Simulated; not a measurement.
# Run report: C$_{2}$H$_{3}$ClGeO, molecular dynamics (part 1 of 2)

The run: molecular dynamics of C$_{2}$H$_{3}$ClGeO. Method and program: RKS revPBE-d4/def2-SVP.

The geometry comes from this level: PBE0-D4/def2-TZVP. Figures and captions count atoms from 1; the log counts them from 0 in places.

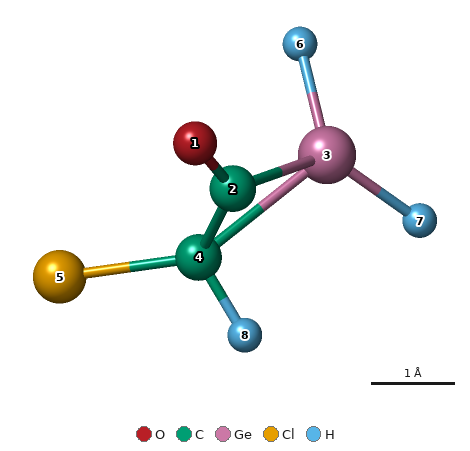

Fig. 1: The structure as given in the input (ball-and-stick view, seen at a tilt; atoms are numbered from 1 in the order of the input). Sticks mark near contacts. Bond lengths as drawn: C–C 1.45 Å, C–Cl 1.75 Å, C–Ge 2.01 to 2.04 Å, C–H 1.09 Å, C–O 1.18 Å and Ge–H 1.53 Å.

## Key numbers

- outcome: finished
- mean temperature over the second half: 326 K
- trajectory: 20 steps, 20 fs
- ensemble: nvt_nose_hoover
- temperature in the input: 500 K
- time step: 1 fs
- potential energy (last step): −73187.1314 eV
- mean-field energy (last step): −73186.5493 eV
- dispersion energy (last step): −0.5820 eV
- SCF solution under orbital rotations (last step): stable
- largest force (length of the vector) (last step): 2.878 eV/Å
- dipole moment (last step): 2.10 D
- hardware: 4 threads of Intel Xeon, 15 GiB of memory available, shared host
- wall time: 15 s (CPU time 51 s)
- peak memory: 0.18 GiB

## Remarks

So short a trajectory is not equilibrated. The temperature stays far from the 500 K of the thermostat over the second half: the run isn't equilibrated.

## Input file
```yaml
crystal:
  periodic: [false, false, false]
  atoms:
    - {symbol: O, position_ang: [-1.834917, -1.116509, 0.743220]}
    - {symbol: C, position_ang: [-0.785934, -0.774551, 0.317205]}
    - {symbol: Ge, position_ang: [0.806550, 0.333257, 0.855515]}
    - {symbol: C, position_ang: [-0.213624, -0.139696, -0.852515]}
    - {symbol: Cl, position_ang: [-1.181009, 0.671521, -2.061769]}
    - {symbol: H, position_ang: [0.441892, 1.630611, 1.583458]}
    - {symbol: H, position_ang: [2.311610, 0.120905, 0.659477]}
    - {symbol: H, position_ang: [0.547633, -0.782539, -1.300391]}
basis:
  gaussian: {orbitals: def2-SVP}
hamiltonian: {xc: {name: revPBE}, dispersion: d4}
md: {timestep: 1 fs, n_steps: 20, ensemble: nvt_nose_hoover, temperature: 500, initial_velocities: maxwell_boltzmann, seed: 911}
```

Command:
```bash
dft run in.yaml --threads 4 --pin off --events-out ev --progress --plain --max-ram 10444MiB
```

## Log
```
Functional definition: revPBE
  name "revPBE"
  cite "Zhang & Yang, Phys. Rev. Lett. 80, 890 (1998) doi:10.1103/PhysRevLett.80.890"
  cite "Perdew, Burke & Ernzerhof, Phys. Rev. Lett. 77, 3865 (1996) doi:10.1103/PhysRevLett.77.3865"
  parameter kappa = 1.245
  parameter beta = 0.06672455060314922
  exchange = pbe_x(kappa = kappa, mu = beta*pi^2/3)
  correlation = pbe_c(beta = beta)
1179 factors; their error is unknown
mean field evaluation 1: about -73178.7180 eV, gradient 5.9e1 eV
mean field evaluation 2: about -73112.5132 eV, gradient 1.6e2 eV
mean field evaluation 4: about -73185.1692 eV, gradient 2.9e1 eV
mean field evaluation 8: about -73186.7631 eV, gradient 3.2e-1 eV
mean field evaluation 16: about -73186.6887 eV, gradient 1.5e-4 eV
mean field -73186.68867316 eV, -2689.5612010192 hartree, gradient 1.8e-5 eV, S^2 0.000000; 0 other end points of the search recorded, 0 dependent functions left out
the calculation of the forces begins
reference -73186.68871215 eV, -2689.5612024522 hartree; 36, 36 occupied and 71, 71 virtual orbitals, 1179 factors
md step     0: t =     0.00 fs  T =   500.0 K  F+E_penalty+E_count = -73187.27587030 eV  E_kin = 0.387780 eV  conserved = -73186.88809030 eV  (30 SCF iters)
these checks for a lower state are left out or cut short: starts, cluster_reference, orbital_swaps, neighbouring_geometries, increment
1179 factors; their error is unknown
mean field -73186.66644783 eV, -2689.5603842535 hartree, gradient 1.0e-5 eV, S^2 0.000000; 0 other end points of the search recorded, 0 dependent functions left out
[... from here on the field's lines of each further geometry are left out, up to the last ...]
md step     1: t =     1.00 fs  T =   472.0 K  F+E_penalty+E_count = -73187.25386466 eV  E_kin = 0.366081 eV  conserved = -73186.88778384 eV  (34 SCF iters, 3 dispersion substeps)
md step     2: t =     2.00 fs  T =   427.2 K  F+E_penalty+E_count = -73187.21886419 eV  E_kin = 0.331307 eV  conserved = -73186.88756202 eV  (34 SCF iters, 3 dispersion substeps)
md step     3: t =     3.00 fs  T =   370.7 K  F+E_penalty+E_count = -73187.17472546 eV  E_kin = 0.287485 eV  conserved = -73186.88725899 eV  (34 SCF iters, 3 dispersion substeps)
md step     4: t =     4.00 fs  T =   309.5 K  F+E_penalty+E_count = -73187.12666983 eV  E_kin = 0.240023 eV  conserved = -73186.88669003 eV  (34 SCF iters, 3 dispersion substeps)
md step     5: t =     5.00 fs  T =   255.1 K  F+E_penalty+E_count = -73187.08376128 eV  E_kin = 0.197812 eV  conserved = -73186.88602884 eV  (34 SCF iters, 3 dispersion substeps)
md step     6: t =     6.00 fs  T =   220.2 K  F+E_penalty+E_count = -73187.05629492 eV  E_kin = 0.170780 eV  conserved = -73186.88564439 eV  (34 SCF iters, 3 dispersion substeps)
md step     7: t =     7.00 fs  T =   212.2 K  F+E_penalty+E_count = -73187.05014625 eV  E_kin = 0.164545 eV  conserved = -73186.88579383 eV  (33 SCF iters, 3 dispersion substeps)
md step     8: t =     8.00 fs  T =   228.0 K  F+E_penalty+E_count = -73187.06291565 eV  E_kin = 0.176790 eV  conserved = -73186.88640266 eV  (34 SCF iters, 3 dispersion substeps)
md step     9: t =     9.00 fs  T =   256.1 K  F+E_penalty+E_count = -73187.08529646 eV  E_kin = 0.198640 eV  conserved = -73186.88704615 eV  (34 SCF iters, 3 dispersion substeps)
md step    10: t =    10.00 fs  T =   284.6 K  F+E_penalty+E_count = -73187.10750225 eV  E_kin = 0.220722 eV  conserved = -73186.88731715 eV  (34 SCF iters, 3 dispersion substeps)
md step    11: t =    11.00 fs  T =   307.6 K  F+E_penalty+E_count = -73187.12509809 eV  E_kin = 0.238532 eV  conserved = -73186.88728429 eV  (34 SCF iters, 3 dispersion substeps)
md step    12: t =    12.00 fs  T =   324.5 K  F+E_penalty+E_count = -73187.13803496 eV  E_kin = 0.251689 eV  conserved = -73186.88727597 eV  (35 SCF iters, 3 dispersion substeps)
md step    13: t =    13.00 fs  T =   335.3 K  F+E_penalty+E_count = -73187.14612695 eV  E_kin = 0.260007 eV  conserved = -73186.88728992 eV  (34 SCF iters, 3 dispersion substeps)
md step    14: t =    14.00 fs  T =   339.4 K  F+E_penalty+E_count = -73187.14890656 eV  E_kin = 0.263195 eV  conserved = -73186.88714427 eV  (34 SCF iters, 3 dispersion substeps)
md step    15: t =    15.00 fs  T =   339.0 K  F+E_penalty+E_count = -73187.14810117 eV  E_kin = 0.262900 eV  conserved = -73186.88691559 eV  (34 SCF iters, 3 dispersion substeps)
md step    16: t =    16.00 fs  T =   337.8 K  F+E_penalty+E_count = -73187.14676025 eV  E_kin = 0.261961 eV  conserved = -73186.88681182 eV  (34 SCF iters, 3 dispersion substeps)
md step    17: t =    17.00 fs  T =   337.4 K  F+E_penalty+E_count = -73187.14624931 eV  E_kin = 0.261673 eV  conserved = -73186.88690334 eV  (32 SCF iters, 3 dispersion substeps)
md step    18: t =    18.00 fs  T =   336.0 K  F+E_penalty+E_count = -73187.14502875 eV  E_kin = 0.260602 eV  conserved = -73186.88708558 eV  (34 SCF iters, 3 dispersion substeps)
md step    19: t =    19.00 fs  T =   330.2 K  F+E_penalty+E_count = -73187.14024375 eV  E_kin = 0.256121 eV  conserved = -73186.88712784 eV  (34 SCF iters, 3 dispersion substeps)
the calculation of the forces begins
reference -73186.54933707 eV, -2689.5560805126 hartree; 36, 36 occupied and 71, 71 virtual orbitals, 1179 factors
1179 factors; their error is unknown
mean field evaluation 192: about -73186.6189 eV, gradient 4.6e-1 eV
mean field -73186.54929803 eV, -2689.5560790779 hartree, gradient 1.8e-5 eV, S^2 0.000000; 1 other end points of the search recorded, 0 dependent functions left out
the calculation of the forces begins
reference -73186.54933707 eV, -2689.5560805126 hartree; 36, 36 occupied and 71, 71 virtual orbitals, 1179 factors
md step    20: t =    20.00 fs  T =   319.6 K  F+E_penalty+E_count = -73187.13131935 eV  E_kin = 0.247861 eV  conserved = -73186.88681863 eV  (31 SCF iters, 3 dispersion substeps)
```

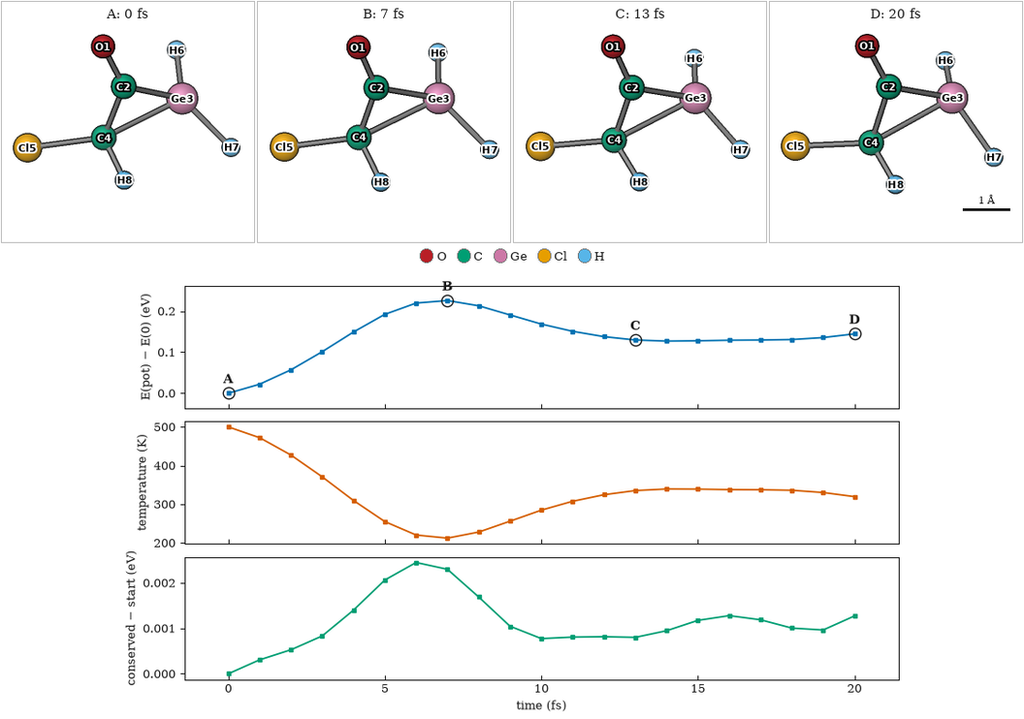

Fig. 2: Frames of the molecular dynamics (ball-and-stick, seen at a tilt) above the curves, on which the letters mark them. The trajectory kept here has 21 frames over 20 fs. The temperature starts at 500 K, ranges from 212 to 500 K and averages 326 K over the second half. The potential energy ends 0.145 eV above its first value. The conserved quantity stays within 0.0024 eV. After an unweighted best fit of the last frame on the first, the root-mean-square displacement is 0.13 Å.

```
Total energy: -73187.13135839 eV, -2689.5774694014 hartree
Atom 0 at    -1.917367    -1.123861     0.689900 Å, force     0.690195     0.414573    -0.287026 eV/Å
Atom 1 at    -0.840144    -0.796796     0.265857 Å, force     0.748581     0.265190    -0.961100 eV/Å
Atom 2 at     0.835353     0.349796     0.887831 Å, force     0.298832    -0.030488    -0.379985 eV/Å
Atom 3 at    -0.167254    -0.182439    -0.954314 Å, force    -0.876499    -0.604391     2.674266 eV/Å
Atom 4 at    -1.211301     0.657765    -2.038724 Å, force    -0.256038     0.325096    -0.880384 eV/Å
Atom 5 at     0.678402     1.841948     1.398952 Å, force    -0.068056    -0.350003    -0.125034 eV/Å
Atom 6 at     2.348778     0.098737     0.416110 Å, force    -0.496274     0.099983     0.299670 eV/Å
Atom 7 at     0.665988    -0.788568    -1.340315 Å, force    -0.040740    -0.119960    -0.340406 eV/Å
Dipole moment:     0.432213     0.058830    -0.009073 e Å
```

## Trajectory as extended XYZ (Å, eV, eV/Å), 21 frames, from step=0 to step=20
```
8
Properties=species:S:1:pos:R:3:forces:R:3 step=0 time_fs=0.0 energy=-73187.27587 temperature=500.0
O    -1.8349   -1.1165    0.7432   -1.6307  -0.4799   0.7119
C    -0.7859   -0.7746    0.3172    0.9726  -0.0211  -0.4431
Ge    0.8065    0.3333    0.8555    0.2912   0.0152   0.4040
C    -0.2136   -0.1397   -0.8525   -0.0049   0.1741  -0.0075
Cl   -1.1810    0.6715   -2.0618   -0.3514   0.3243  -0.4441
H     0.4419    1.6306    1.5835   -0.0660   0.2793   0.0987
H     2.3116    0.1209    0.6595    0.3414   0.0338  -0.0848
H     0.5476   -0.7825   -1.3004    0.4478  -0.3256  -0.2351
8
Properties=species:S:1:pos:R:3:forces:R:3 step=1 time_fs=1.0 energy=-73187.25387 temperature=472.0
O    -1.8307   -1.1156    0.7378   -2.2708  -0.6533   0.9477
C    -0.7940   -0.7685    0.3059    1.5017  -0.0881  -0.2880
Ge    0.8073    0.3341    0.8564    0.5323   0.0615   0.4956
C    -0.2207   -0.1475   -0.8515    0.1810   0.5090  -0.2878
Cl   -1.1806    0.6693   -2.0578   -0.4463   0.3784  -0.5554
H     0.4672    1.6476    1.5919   -0.0537   0.1318  -0.0164
H     2.3310    0.1164    0.6618    0.0475   0.0704  -0.0880
H     0.5491   -0.7703   -1.3062    0.5083  -0.4097  -0.2078
8
Properties=species:S:1:pos:R:3:forces:R:3 step=2 time_fs=2.0 energy=-73187.21886 temperature=427.2
O    -1.8278   -1.1151    0.7329   -2.6845  -0.7585   1.1020
C    -0.8009   -0.7625    0.2943    1.7813  -0.2390  -0.0145
Ge    0.8081    0.3349    0.8574    0.7589   0.1242   0.5952
C    -0.2276   -0.1549   -0.8507    0.5537   0.7219  -0.7105
Cl   -1.1803    0.6672   -2.0540   -0.5373   0.4287  -0.6639
H     0.4920    1.6659    1.6003   -0.0435  -0.0285  -0.1359
H     2.3507    0.1126    0.6633   -0.2269   0.1047  -0.0913
H     0.5553   -0.7620   -1.3139    0.3983  -0.3535  -0.0813
8
Properties=species:S:1:pos:R:3:forces:R:3 step=3 time_fs=3.0 energy=-73187.17473 temperature=370.7
O    -1.8266   -1.1151    0.7286   -2.8232  -0.7740   1.1472
C    -0.8064   -0.7567    0.2827    1.7705  -0.4824   0.3937
Ge    0.8090    0.3358    0.8584    0.9419   0.1844   0.6879
C    -0.2340   -0.1617   -0.8504    1.0546   0.8502  -1.2255
Cl   -1.1802    0.6652   -2.0504   -0.6215   0.4748  -0.7691
H     0.5163    1.6839    1.6073   -0.0420  -0.1767  -0.2441
H     2.3684    0.1098    0.6640   -0.4487   0.1303  -0.0976
H     0.5654   -0.7570   -1.3225    0.1683  -0.2067   0.1075
```
